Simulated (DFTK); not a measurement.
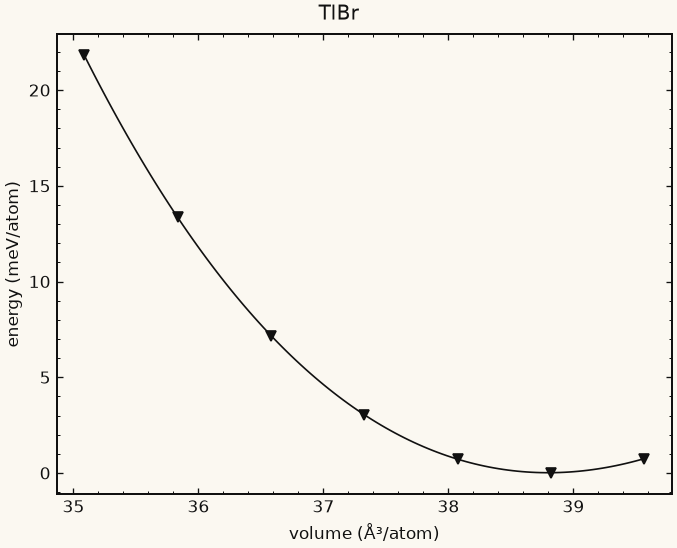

The picture above shows the energy against volume for TlBr, space group Fm-3m (No. 225).

Cell as given: a = 4.726 Å, b = 4.726 Å, c = 4.726 Å, α = 60.00°, β = 60.00°, γ = 60.00°; 2 atoms.

Computed with DFTK 0.8.2: plane-wave DFT, no spin polarisation; energies at scaled volumes of the given cell, shape and fractions fixed, counted from the fit's minimum, third-order Birch-Murnaghan fit. Level: PBE.

k mesh 7×7×7; occupations Fermi–Dirac; smearing width 0.05 eV; potentials dojo.nc.sr.pbe.v0_4_1.standard; wave cutoff 1007 eV.

This calculation gives: equilibrium volume 38.80 Å³/atom and bulk modulus 16.1 GPa.

Now Br is replaced by Cl on all its sites, which gives TlCl in the same structure. How do these quantities change?

The equilibrium volume falls from 38.80 to 34.79 Å³/atom (−10 %) and the bulk modulus rises from 16.1 to 18.2 GPa (+13 %).

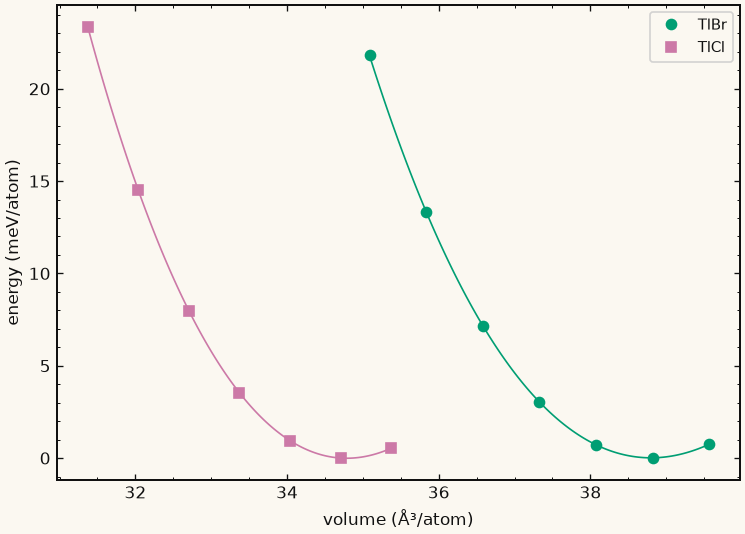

The two results together.

For both, limits of the calculation: spin-orbit coupling left out, heavy elements.

V0 and the bulk modulus come from third-order Birch–Murnaghan fits.

Timing: of two timed runs behind this (PBE equation of state; inputs of 2 atoms), the shorter needed 12 min of wall time and the longer 14 min, on one thread of Intel Xeon 6975P-C (Granite Rapids) or Intel Xeon Platinum 8488C (Sapphire Rapids). Launch command: `julia --threads=1 run.jl`. The hosts were shared with other jobs, which can slow a run.
